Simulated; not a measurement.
# Reflectivity of SrMoO₃

SrMoO₃ (space group Pm3̄m, No. 221), with a = 3.952 Å. The run used LDA, for independent particles, on a mesh of 10 × 10 × 10 k-points with the bands interpolated in between. The carriers enter as a Drude term with a damping of 0.05 eV, which is set by hand.

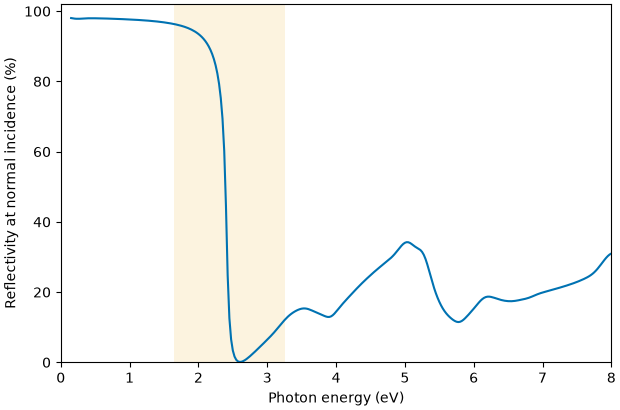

At 0.5 eV the metal reflects 98 % of the light. Within the visible range (shaded) the value runs between 0 and 96 %. Reflectivity falls under one half at 2.4 eV. The carriers alone would have a plasma energy of 5.6 eV; transitions between bands shape the curve as well.

Local fields are left out.

Values given without a source come from calculations.

Run time: 27 s on 4 threads of Intel Xeon at 2.70GHz, shared host (SCF, optical response and bands, LDA, SrMoO3, 5 atoms, k-mesh 8×8×8, cutoff 420 eV, dense mesh 10×10×10).
